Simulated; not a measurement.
# Ir: vibrational heat capacity

Iridium (Ir, space group Fm3̄m, No. 225); a = 3.830 Å. The phonons behind the curve were computed with PBEsol from force constants that density-functional perturbation theory gave on 4 × 4 × 4 wavevectors (a plane-wave cutoff of 420 eV and 24 × 24 × 24 k-points), at the computed lattice constants.

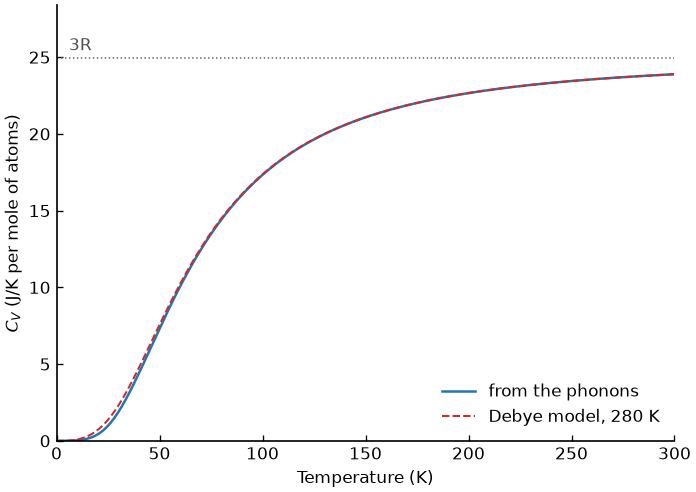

At 300 K the heat capacity is 23.9 J/K per mole of atoms, 96 % of the classical 3R = 24.9. It passes half of the classical value at 70 K. The highest phonon frequency is 202 cm⁻¹, which corresponds to 290 K: far below that temperature the stiffest modes are hardly excited. The dashed line is a Debye model with 280 K, taken from the second moment of the spectrum. It departs most near 30 K, where it is 0.4 J/K higher than the sum over the computed modes. All of this is harmonic, at constant volume.

Cost of the run (DFPT phonons, PBEsol, Ir, 1 atom, k-mesh 24×24×24, cutoff 420 eV, q-mesh 4×4×4): 5.6 min of wall time on 4 threads of Arm Neoverse V1, shared host.
